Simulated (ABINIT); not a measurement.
# Electron bands of KZnF₃

KZnF₃ in the cubic space group Pm3̄m, with a = 4.050 Å. These bands were taken from an LDA calculation by ABINIT (a plane-wave cutoff of 980 eV). Dots are the computed points. Zero is the top of the valence band.

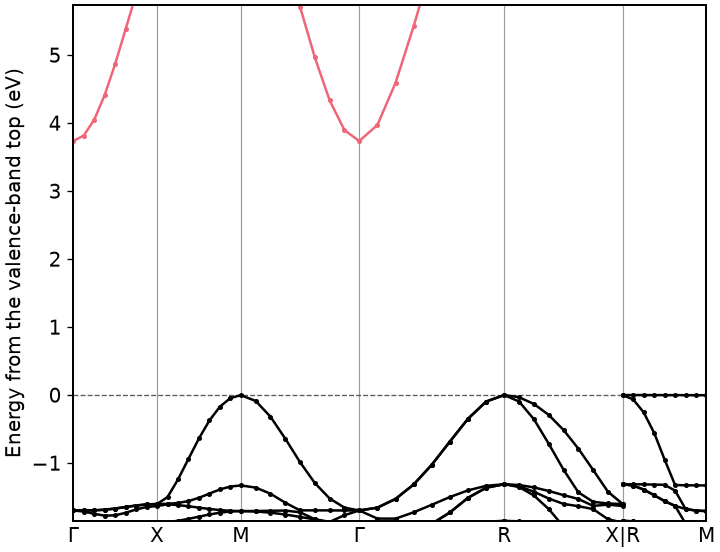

Along this path the valence-band top lies at R and the conduction-band bottom at Γ. That makes an indirect gap of 3.74 eV. Vertical transitions start at 5.43 eV, at Γ. Another maximum, at M, lies only 2 meV lower. Gaps from LDA tend to fall short of measured ones, often by a third or more.

Measured cost of this study's runs, whether or not they are used above (ABINIT, LDA, KZnF3, 5 atoms, cutoff 36 Ha), all on 1 thread of Arm Neoverse V1, shared host:

| run | k-mesh | wall time |
| --- | --- | --- |
| SCF | 6×6×6 | 2.3 min |
| bands | – | 3.1 min |

Each time is that of one step. Some steps read the files of earlier runs, which need not all be listed here.
